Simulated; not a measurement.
GaAs: single-point calculation

- system: GaAs (2 atoms in the cell)
- method: DFT PBE, scalar-relativistic, plane waves, PAW, no spin polarisation

The structure derives from a Materials Project entry. Figures and captions count atoms from 1; the log counts them from 0 in places.

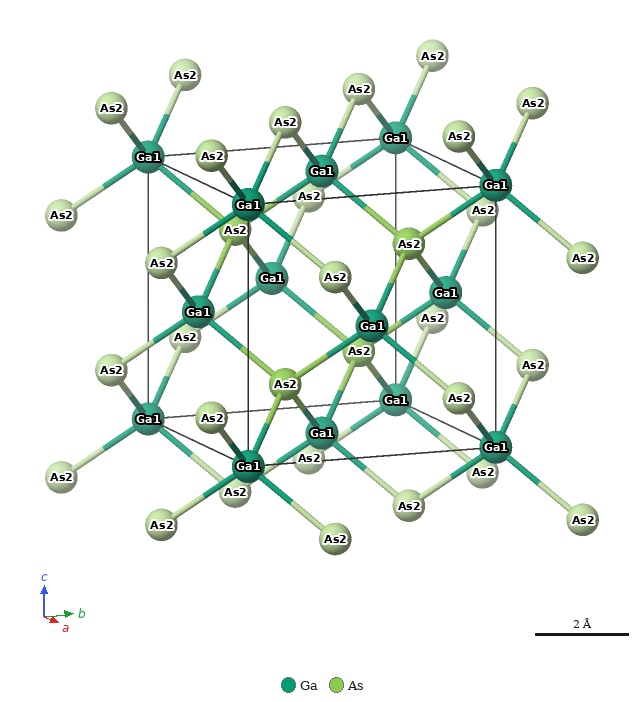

Fig. 1: The structure (ball-and-stick view of the cell 4 times as large as that of the calculation, set on its symmetry axes, seen slightly off an axis; neighbours outside the cell are drawn fainter; atoms are numbered from 1 in the order of the input). Near neighbours in the crystal (not all of them lie inside the picture): Ga has 4 As at 2.49 Å; As has 4 Ga at 2.49 Å.

**Key numbers**

```tsv
quantity	value
outcome	converged
space group (tolerance 0.01 Å)	F-43m (216)
electrons treated	28
free energy	−8639.8355 eV
Fermi energy	7.614 eV
gap on the k-point mesh	0.14 eV
pressure	−0.14 GPa
largest force (length of the vector)	under 0.001 eV/Å
hardware	8 threads of Arm Neoverse N1, 54 GiB of memory available, shared host
wall time	0.73 s (CPU time 2.8 s)
peak memory	0.36 GiB
```

**Input**
```yaml
crystal:
  lattice:
    - [0.0, 2.8750910496, 2.8750910496]
    - [2.8750910496, 0.0, 2.8750910496]
    - [2.8750910496, 2.8750910496, 0.0]
  atoms:
    - { symbol: Ga, position: [0.0, 0.0, 0.0] }
    - { symbol: As, position: [0.25, 0.25, 0.25] }
basis:
  ecutwfc: 420
kpoints:
  mp_grid: { grid: [6, 6, 6] }
hamiltonian:
  xc: pbe
scf:
  occupations: { method: gaussian, width: 0.1 }
output:
  forces: true
  stress: true
  eigenvalues: true
```

Run as:
```bash
dft run input.yaml --threads 8 --pin off --max-ram 16384MiB --backend cpu --events-out ev --progress --plain --runs-dir out
```

**The program's output**
```
Engine: dft, aarch64-unknown-linux-gnu
Pseudopotentials: kind: paw
Pseudopotential: Ga, paw, valence charge 13, recommended cutoff 420 eV (normal), Ga.paw
Pseudopotential: As, paw, valence charge 15, recommended cutoff 420 eV (normal), As.paw
Functional definition: PBE
  parameter kappa = 0.804
  parameter beta = 0.06672455060314922
  exchange = pbe_x(kappa = kappa, mu = beta*pi^2/3)
  correlation = pbe_c(beta = beta)
Crystal: 2 atoms, lattice volume = 47.532 Å³
Basis set: ecut = 420 eV, 941 PW (Γ), exchange–correlation on 60×60×60 points (8 copies of the dense FFT grid, shifted against one another)
Bands: 18, of which v1, the nominal top of the filled ones, is band 14 counted from 1 (13 counted from 0)
Symmetry: 24 space group operations
Space group: F-43m (ITA 216), of the structure as read, at distance tolerance 3.6e-5 Å
k-points: 16 of 216 (time reversal used)
Non-local potential: Ga, projectors of the file, l = 0: 2, l = 1: 2, l = 2: 3, l = 3: 1
Non-local potential: As, projectors of the file, l = 0: 2, l = 1: 2, l = 2: 3, l = 3: 1
PAW form: soft (Blöchl's): semilocal exchange-correlation on the pseudo side does not see the compensation charge
PAW one-centre angular grid: Ga, 590 points (default); XC on 64 Gauss nodes
PAW one-centre angular grid: As, 590 points (default); XC on 64 Gauss nodes
Initial density: superposition of atomic densities (neutral atoms: chi_scale 0, normalization atom), corrected by the library's trained network
Initial wavefunctions: pseudopotential atomic-orbital guess
Functional: x = pbe(κ = 0.804, μ = 0.2195149727645171), c = pbe(β = 0.06672455060314922)
SCF iter   1: F=—  HF=-8639.836334 eV  |F-HF|=—  |Δ(HF+E_count)|=         —  Δρ=1.54e-3  dr2=1.84e-3  ethr=1.77e-3  ⟨swp⟩=5.6  Hψ=1345  notcnv=0
preconditioner: auto → none  [insulator: Δε(μ)=0.132 eV  Ē_g=15.249 eV  σ=0.100 eV  W_gap=0.62  n_scr=14 (ndim 8)  ℏωp=22.9 eV  f_vac=0.105  D(μ)=0.11/eV (n_scr^D=0)  ε∞_Penn≈3.2]
SCF iter   2: F=—  HF=-8639.835510 eV  |F-HF|=—  |Δ(HF+E_count)|=   8.24e-4  Δρ=7.18e-4  dr2=2.69e-4  ethr=6.59e-6  ⟨swp⟩=2.0  Hψ=561  notcnv=0
SCF iter   3: F=—  HF=-8639.835443 eV  |F-HF|=—  |Δ(HF+E_count)|=   6.72e-5  Δρ=2.40e-4  dr2=3.47e-5  ethr=9.60e-7  ⟨swp⟩=2.0  Hψ=433  notcnv=0
SCF iter   4: F=—  HF=-8639.835461 eV  |F-HF|=—  |Δ(HF+E_count)|=   1.86e-5  Δρ=1.22e-4  dr2=1.02e-5  ethr=1.24e-7  ⟨swp⟩=2.9  Hψ=446  notcnv=0
SCF iter   5: F=—  HF=-8639.835468 eV  |F-HF|=—  |Δ(HF+E_count)|=   6.64e-6  Δρ=3.82e-5  dr2=7.28e-7  ethr=3.64e-8  ⟨swp⟩=2.0  Hψ=353  notcnv=0
SCF iter   6: F=-8639.835468 eV  HF=-8639.835468 eV  |F-HF|=1.18e-9  |Δ(HF+E_count)|=   5.28e-7  Δρ=4.93e-6  dr2=1.91e-8  ethr=3.57e-10  ⟨swp⟩=3.1  Hψ=1232  notcnv=0
SCF 1 converged in 6 iterations: F = -8639.835468 eV  dr2 = 1.91e-8
  greatest PAW one-centre occupation: 0.999 electrons in one spin orbital (limit 2), on the As atom at site 1 (counted from 0), in its partial waves of l = 2
SCF converged after 6 iterations
Free energy (F): -8639.835468 eV
Harris-Foulkes:  -8639.835468 eV  (|F-HF|=1.18e-9)
Internal energy: -8639.834938 eV  (E = F + TS)
E sigma→0 (E₀):  -8639.835203 eV
Entropy (-TS):   -0.000530 eV (-0.265 meV/atom)
Fermi energy:    7.614365 eV
--- Per-component energies (eV) ---
  E_band       = -327.960276
  E_kinetic    = 218.189595
  E_local      = -3989.321678  (includes V_loc(G=0)·N_el)
  E_nonlocal   = -245.671672
  E_hartree    = 2002.765162
  E_xc         = -147.773402
  E_vxc        = -136.557685  (∫ρ·V_xc dr)
  E_paw        = -3824.576909  (= ΣΔE_a)
  E_vpaw       = -180.131793  (= ΣTr[D̂ρ^β])
  E_aug_tail   = -0.000105  (compensation charges beyond the density's cutoff)
  E_ewald      = -2653.445930
  E_smearing   = -0.000530  (= −TS)
  E_closure    = -0.000000  (closes the sum)
  Σ components = -8639.835468   (vs F -8639.835468, Δ=0.00e0)
--- Forces (eV/Å), atoms counted from 1 ---
  atom   1  Ga     0.00000000     0.00000000     0.00000000
  atom   2  As    -0.00000000     0.00000000     0.00000000
  max |Σ_I F_I| component: 2.04e-16 eV/Å
--- Stress (GPa, compression-positive) ---
       -0.142413       0.000000      -0.000000
        0.000000      -0.142413       0.000000
       -0.000000       0.000000      -0.142413
  P = ⅓ Tr σ = -0.1424 GPa (-1.424 kbar)
--- Band table (eV; the first three rows and the last of 16) ---
  k-point 0: bands = ["-27.5543", "-27.5543", "-27.5543", "-27.5464", "-27.5464", "-7.1924", "-7.1924", "-7.1924", "-7.1255", "-7.1255", "-4.8563", "7.5190", "7.5190", "7.5190", "7.6586", "11.2368", "11.2368", "11.2368"]
  k-point 1: bands = ["-27.5543", "-27.5542", "-27.5542", "-27.5463", "-27.5463", "-7.2103", "-7.1874", "-7.1874", "-7.1256", "-7.1256", "-4.5594", "4.8162", "7.1671", "7.1671", "8.9438", "11.7515", "11.7515", "12.0484"]
  k-point 2: bands = ["-27.5542", "-27.5538", "-27.5538", "-27.5462", "-27.5462", "-7.2426", "-7.1791", "-7.1791", "-7.1241", "-7.1241", "-3.7983", "2.3133", "6.6551", "6.6551", "8.5885", "12.1766", "12.1766", "14.5127"]
  k-point 15: bands = ["-27.5545", "-27.5534", "-27.5529", "-27.5465", "-27.5458", "-7.2780", "-7.1621", "-7.1544", "-7.1376", "-7.1197", "-2.5360", "1.0537", "4.3954", "4.5387", "10.7945", "10.8768", "14.4292", "14.7508"]
```

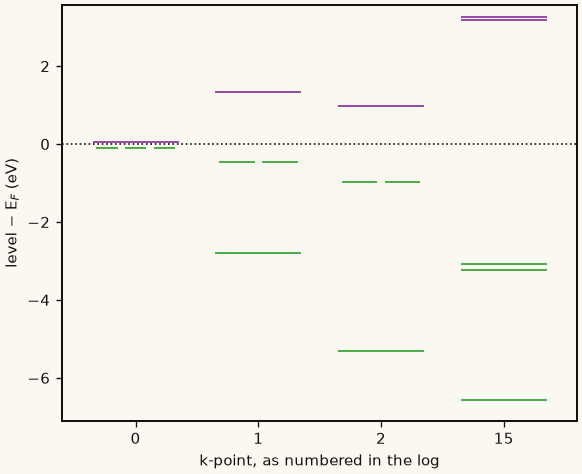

Fig. 2: Kohn–Sham levels near the Fermi level (dotted) at the few k-points that the log prints; levels within 0.02 eV of each other stand side by side. Among these points the highest filled and lowest empty levels are 0.14 eV apart, which is the gap on the mesh.
